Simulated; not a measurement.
# Bilayer T-TaSe2: surface electronic structure, part 3 of 3

Aim: the bands that angle-resolved photoemission would see on bilayer T-TaSe2, and the vacuum level. The plain 1×1 cell leaves out the charge-density wave that the real sheet forms. Spin–orbit coupling is left out of the bands unless a step names it.

DFT, LDA, plane-wave PAW, default files, scalar-relativistic.

So far, work function, upper face (eV): step 3 (relaxing the atoms) 5.00; step 4 (layer-resolved bands, DOS and potential) 5.

### Step 5. A slab without images along the normal

Cutting the Coulomb interaction along the normal removes the images by another route.

input.yaml reads:

```yaml
crystal:
  lattice:
    - [3.5098476788, -3.0e-10, 0.0]
    - [-1.7549238391, 3.0396172534, 0.0]
    - [0.0, 0.0, 24.854616961]
  atoms:
    - { symbol: Se, position: [0.3333333333, 0.6666666667, 0.6787794625] }
    - { symbol: Ta, position: [0.0, 0.0, 0.6145729851] }
    - { symbol: Se, position: [0.6666666667, 0.3333333333, 0.550688804] }
    - { symbol: Se, position: [0.3333333333, 0.6666666667, 0.449311196] }
    - { symbol: Ta, position: [0.0, 0.0, 0.3854270149] }
    - { symbol: Se, position: [0.6666666667, 0.3333333333, 0.3212205375] }
  periodic: [true, true, false]
kpoints:
  mp_grid: { grid: [12, 12, 1] }
scf:
  occupations: { method: fermi_dirac, width: 0.05 }
  n_extra_bands: 8
hamiltonian:
  xc: lda
  pseudopotentials: { kind: paw }
output:
  forces: true
  write_potential: true
  volumetric_format: []
  dos:
    projected: true
    de: 0.05
    e_range: [-30, 12]
    method: { smearing: { sigma: 0.15, scheme: gaussian } }
```

Run with:

```console
> dft run input.yaml --threads 4 --pin off --max-ram 8192MiB --backend cpu --events-out ev --progress --plain --runs-dir out
```

Numbers of over 12 decimals in the logs are rounded to 6 here.

Log:

```text
Warning: crystal.periodic: the lattice vector that does not repeat stood 0.000° off the slab's normal, 24.855 Å along it as the deck builds it. The run solves the slab on a vector along the normal, 41.574 Å long, with every atom where it was (on the deck's vector they left 15.97 Å outside them, and the widest stretch free of ions among them is 2.52 Å). A fractional position that the run reports is one of the run's ce [...]
crystal.periodic: the lattice vector that does not repeat stood 0.000° off the slab's normal, 24.855 Å along it as the deck builds it. The run solves the slab on a vector along the normal, 41.574 Å long, with every atom where it was (on the deck's vector they left 15.97 Å outside them, and the widest stretch free of ions among them is 2.52 Å). A fractional position that the run reports is one of the run's cell, which [...]
[...]
Crystal: 6 atoms, lattice volume = 443.536 Å³
Basis set: ecut = 420 eV, 8605 PW (Γ)
Bands: 53, of which v1, the nominal top of the filled ones, is band 45 counted from 1 (44 counted from 0)
Symmetry: 12 space group operations
[...]
k-points: 19 of 144
[...]
SCF iter   1: F=—  HF=-40902.871512 eV  |F-HF|=—  |Δ(HF+E_count)|=         —  Δρ=2.67e-3  dr2=5.53e-2  ethr=1.77e-3  ⟨swp⟩=12.1  Hψ=5109  notcnv=0  defer=5
[...]
SCF iter   7: F=-40902.863036 eV  HF=-40902.863036 eV  |F-HF|=3.49e-8  |Δ(HF+E_count)|=   4.99e-8  Δρ=2.13e-6  dr2=4.97e-8  ethr=1.11e-10  ⟨swp⟩=23.9  Hψ=11163  notcnv=0
SCF 1 converged in 7 iterations: F = -40902.863036 eV  dr2 = 4.97e-8
[...]
SCF converged after 7 iterations
Free energy (F): -40902.863036 eV
[...]
Internal energy: -40902.833135 eV  (E = F + TS)
E sigma→0 (E₀):  -40902.848085 eV
Entropy (-TS):   -0.029900 eV (-4.983 meV/atom)
Fermi energy:    -5.000209 eV
[...]
--- Forces (eV/Å), atoms counted from 1 ---
  atom   1  Se     0.00000000     0.00000000     0.12720017
  atom   2  Ta     0.00000000    -0.00000000     0.08092549
  atom   3  Se     0.00000000    -0.00000000     0.05803818
  atom   4  Se    -0.00000000     0.00000000    -0.05803818
  atom   5  Ta    -0.00000000     0.00000000    -0.08092549
  atom   6  Se    -0.00000000    -0.00000000    -0.12720017
  max |Σ_I F_I| component: 5.55e-17 eV/Å
--- Band table (eV; the first three rows and the last of 19) ---
  k-point 0: bands = [... 41 lower, -5.4235, -5.1781, -5.1781, -4.9662, -4.9662, -4.9390, -4.9390, -4.7978, ... 4 higher]
  k-point 1: bands = [... 41 lower, -6.1388, -5.9457, -5.7282, -4.9343, -4.8450, -4.4478, -4.3739, -4.3573, ... 4 higher]
  k-point 2: bands = [... 41 lower, -6.5065, -6.2681, -6.2056, -5.1805, -5.0464, -3.9879, -3.9103, -3.8009, ... 4 higher]
  k-point 18: bands = [... 41 lower, -8.1540, -8.1540, -7.9633, -3.9412, -3.8951, -3.7371, -3.7371, -3.2071, ... 4 higher]
  the weakly bound empty levels are not read free of the cell's end (no_gap_told)
```

The job ended after 8.6 s (4 threads of Arm Neoverse V2, shared host; peak memory 1 GiB; 33 s of CPU time).

Numbers from this step:

```
Fermi energy              : -5.000 eV
work function, upper face : 5.000 eV
work function, lower face : 5.000 eV
```

The DOS has structure finer than the step of the table below, so its rows give means over 1 eV, whole bins alone (the curve runs from -16.9 to 3.23 eV). Peaks (eV: height): total -13.2: 9.21, -3.6: 10.8, -2.2: 6.08, 2.2: 6.73; Se 4p -5.8: 2.56, -5.2: 3.99, -3.6: 6.81, -2.2: 4.59; Ta 5d -3.6: 3.49, 0.0: 2.81, 1.8: 4.92, 2.2: 5.37; Se 4s -13.2: 7.82; Ta 6s -14.4: 0.336, -5.9: 0.375, -5.2: 0.400, 2.2: 0.459.

* holds the states left over by the projection beside any projected weight of its own. DOS against E, zero at the Fermi level; means over each step; values in states/eV/cell:

```csv
E (eV),total,Se 4p,Ta 5d,Se 4s,Ta 6s,Ta 6p*
-16,0,0,0,0,4.7e-7,0
-15,0.407,0.0101,0.00256,0.277,0.116,0.00119
-14,2.42,0.0773,0.144,1.88,0.300,0.0139
-13,5.18,0.0891,0.507,4.42,0.114,0.0348
-12,8.0e-4,1.2e-5,2.5e-5,7.5e-4,3.1e-6,8.0e-6
-11,0,0,0,0,0,0
-10,0,0,0,0,0,0
-9,0,0,0,0,0,0
-8,0,0,0,0,0,0
-7,0.224,0.139,0.0496,0.00551,0.0284,0.00167
-6,2.84,1.86,0.585,0.0803,0.291,0.0271
-5,4.21,2.91,0.868,0.154,0.206,0.0715
-4,5.91,3.79,1.78,0.146,0.0924,0.103
-3,5.63,3.74,1.61,0.142,0.0417,0.0987
-2,4.03,3.14,0.704,0.0742,0.0237,0.0854
-1,1.77,0.998,0.696,0.0269,0.0153,0.0330
0,2.86,0.748,1.98,0.0358,0.0299,0.0639
1,3.36,1.06,2.17,0.0207,0.0359,0.0789
2,5.05,0.811,3.94,0.0205,0.194,0.0847
```

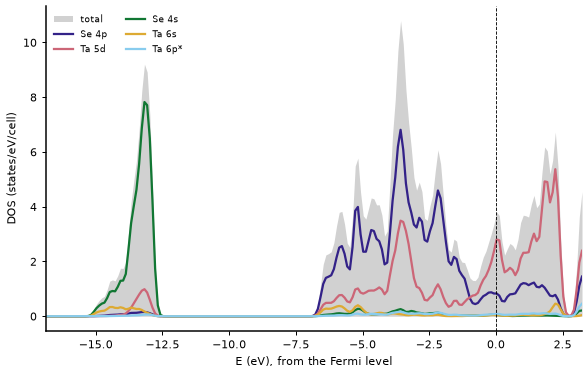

DOS against E.

Maxima picked by a test of local sharpness, so broad peaks and shoulders can be missing; peaks within 0.45 eV of a curve's cut are left out. Valence peaks, by row:

```csv
photon energy (eV),binding energy (eV),height (% of the maximum within 13 eV),main shell,its share (%)
21.2,3.5,100,Ta 5d,55.72
21.2,0.3,39.03,Ta 5d,81.66
40.8,13.25,20.5,Ta 5d,63.43
40.8,3.5,100,Ta 5d,80.89
40.8,0.3,49.41,Ta 5d,93.64
150,13.25,110.9,Se 4s,95.74
150,3.5,100,Se 4p,77.5
150,0.4,23.45,Se 4p,55.4
1487,13.25,66.25,Se 4s,86.56
1487,3.5,100,Se 4p,50.7
1487,0.35,35.16,Ta 5d,73.81
9252,13.25,115,Se 4s,93.43
9252,3.5,69.19,Ta 5d,46.07
9252,0.35,24.87,Ta 5d,72.85
```

From the Fermi level. Planar mean, electrostatic potential against z:

```csv
z (Å),"planar mean, electrostatic potential (eV)"
0.0,5.00
2.5,5.00
5.0,4.99
7.5,-2.60
10.0,-10.8
12.5,2.68
15.0,-12.9
17.5,-1.48
20.0,5.00
22.5,5.00
25.0,5.00
27.5,5.00
30.0,5.00
32.5,5.00
35.0,5.00
37.5,5.00
40.0,5.00
```

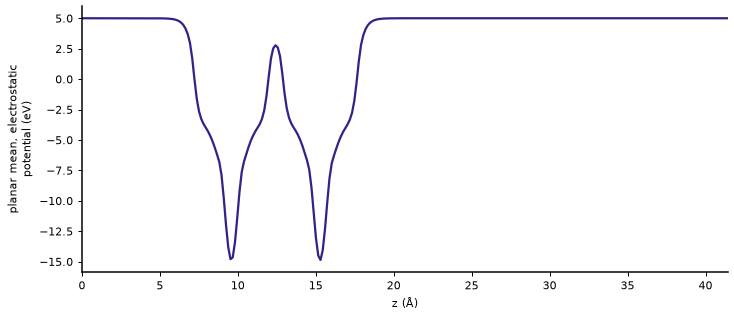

Planar mean, electrostatic potential against z.

Spectra as before, but with a recipe of its own (widths, and in some runs the light), which changes peak heights and what is resolved: Gaussian 0.6 eV, Lorentzian 0.1 eV plus 0.05 times the binding energy, unpolarised light, analyser at 54.7°, emission 45° from the normal, Fermi edge at 77 K; some photon energies differ too.

Side by side:

```csv
quantity,this run,base run,difference
"work function, upper face (eV)",5.0002,5,2.0e-4
"work function, lower face (eV)",5.0002,5,2.0e-4
DOS at the Fermi level (states/eV/cell),3.693,3.6929,1.0e-4
```

The work function move by 0.00 eV at most against the base run, and the converged energy is the same to the last digits.

### Step 6. Other settings

This step: DFT, LDA, plane-wave PAW, default files, scalar-relativistic; changed: scf.occupations.method = "tetrahedron", basis.ecutrho_ratio = 8.

Some settings are changed to see whether the read-outs move.

Changes to input.yaml since step 5:

```diff
@@ -12,3 +12,2 @@
     - { symbol: Se, position: [0.6666666667, 0.3333333333, 0.3212205375] }
-  periodic: [true, true, false]
 kpoints:
@@ -16,3 +15,3 @@
 scf:
-  occupations: { method: fermi_dirac, width: 0.05 }
+  occupations: { method: tetrahedron }
   n_extra_bands: 8
@@ -30 +29,3 @@
     method: { smearing: { sigma: 0.15, scheme: gaussian } }
+basis:
+  ecutrho_ratio: 8
```

Log:

```text
Warning: output.forces, output.stress, relax.cell or npt_langevin: where a Kohn–Sham band that disperses or a degenerate level is filled in part under the method tetrahedron, the forces or the stress that this run publishes need not agree with its energy (scf.occupations.method in the input reference, under Limitations); prefer a smearing scheme for the forces or the stress
[...]
Crystal: 6 atoms, lattice volume = 265.164 Å³
Basis set: ecut = 420 eV, 5165 PW (Γ)
Bands: 53, of which v1, the nominal top of the filled ones, is band 45 counted from 1 (44 counted from 0)
Symmetry: 12 space group operations
[...]
k-points: 19 of 144
[...]
SCF iter   1: F=—  HF=-40902.856992 eV  |F-HF|=—  |Δ(HF+E_count)|=         —  Δρ=3.46e-3  dr2=4.78e-2  ethr=1.77e-3  ⟨swp⟩=8.2  Hψ=3826  notcnv=0
[...]
SCF iter  11: F=-40902.847124 eV  HF=-40902.847124 eV  |F-HF|=3.64e-11  |Δ(HF+E_count)|=   1.67e-8  Δρ=1.08e-7  dr2=4.80e-11  ethr=1.00e-12  ⟨swp⟩=6.4  Hψ=5497  notcnv=0
SCF 1 converged in 11 iterations: F = -40902.847124 eV  dr2 = 4.80e-11
[...]
SCF converged after 11 iterations
Stability not checked: this state was not tested for a lower state beside it, because cold or Methfessel-Paxton smearing, or corrected tetrahedra, fill the levels in a way that the test cannot read (fill_not_monotonic; see scf.lower_state_search)
an eigenvalue changed by more than its tolerance at an iteration that met the thresholds in force, so the SCF went on 2 times: the last check found none over its tolerance
Free energy (F): -40902.847124 eV
[...]
Internal energy: -40902.847124 eV  (E = F + TS)
E sigma→0 (E₀):  -40902.847124 eV
Fermi energy:    3.196577 eV
[...]
--- Forces (eV/Å), atoms counted from 1 ---
  atom   1  Se     0.00000000    -0.00000000     0.14726437
  atom   2  Ta     0.00000000     0.00000000     0.06621468
  atom   3  Se     0.00000000     0.00000000     0.05128043
  atom   4  Se    -0.00000000    -0.00000000    -0.05128043
  atom   5  Ta    -0.00000000    -0.00000000    -0.06621468
  atom   6  Se    -0.00000000     0.00000000    -0.14726437
  max |Σ_I F_I| component: 2.78e-17 eV/Å
--- Band table (eV; the first three rows and the last of 19) ---
  k-point 0: bands = [... 41 lower, 2.7691, 3.0145, 3.0145, 3.2271, 3.2271, 3.2538, 3.2538, 3.3962, ... 4 higher]
  k-point 1: bands = [... 41 lower, 2.0546, 2.2471, 2.4647, 3.2591, 3.3474, 3.7449, 3.8191, 3.8364, ... 4 higher]
  k-point 2: bands = [... 41 lower, 1.6867, 1.9249, 1.9893, 3.0130, 3.1456, 4.2060, 4.2826, 4.3922, ... 4 higher]
  k-point 18: bands = [... 41 lower, 0.0400, 0.0400, 0.2289, 4.2525, 4.2987, 4.4565, 4.4565, 4.9866, ... 4 higher]
```

Run time: 5.4 s. Hardware: 4 threads; peak memory 0.86 GiB; 21 s of CPU time.

Numbers from this step:

```yaml
free_energy: -40902.8471 eV
fermi_energy: 3.197 eV
dos_at_the_fermi_level: 3.700 states/eV/cell
work_function_upper_face: 5.009 eV
work_function_lower_face: 5.009 eV
```

The two runs compared:

```csv
quantity,this run,base run,difference
"work function, upper face (eV)",5.0091,5,0.00910
"work function, lower face (eV)",5.0091,5,0.00910
DOS at the Fermi level (states/eV/cell),3.7003,3.6929,0.00740
```

The work function move by 0.01 eV at most against the base run, so this change doesn't matter for them.

### Step 7. What came out

```
work function : 5.00 eV
```

What this shows: The Fermi level of bilayer T-TaSe2 lies 5.00 eV below the vacuum. At 21.2 eV the valence spectrum has its highest listed peaks within 10.8 eV at 0.2 eV (Ta 5d), 2.2 eV (Se 4p) and 3.5 eV (Ta 5d). At 1486.7 eV the valence spectrum has its highest listed peaks within 13 eV at 0.2 eV (Ta 5d), 2.2 eV (Se 4p) and 3.5 eV (Se 4p). The shell named is the one with most of the intensity, cross sections included, not always the one with most states there. In the main run, from 1486.7 eV towards hard X-rays the Se 4s share grows by 14 points, as its cross section falls more slowly with photon energy than those of the shells it gains on. With Coulomb interaction cut along the normal, the work function stays within 0.02 eV. The structure comes from a computed Materials Project entry, not from a measurement. This material forms a charge-density wave below an ordering temperature, which the 1×1 cell can't hold. The in-plane lattice is the parent's, not this functional's own. Small or evenly spaced maxima in the DOS and spectra can be ripples of the k-mesh. Spin–orbit coupling is left out, which matters for the heavy atoms here.

[Logs are printed without paths, hosts, clocks, repeated set-up lines and the standing remarks that a program may print on its own settings, such as how far it seeks lower states.]

[Hosts, paths, dates, database ids (printed as entryN), source tags and the programs' standing remarks are cut or masked in the printed files.]

[Maps of the electrostatic potential energy from the program leave out the sawtooth potential of an applied field or a dipole correction, so their vacuum need not be flat; work functions include it.]
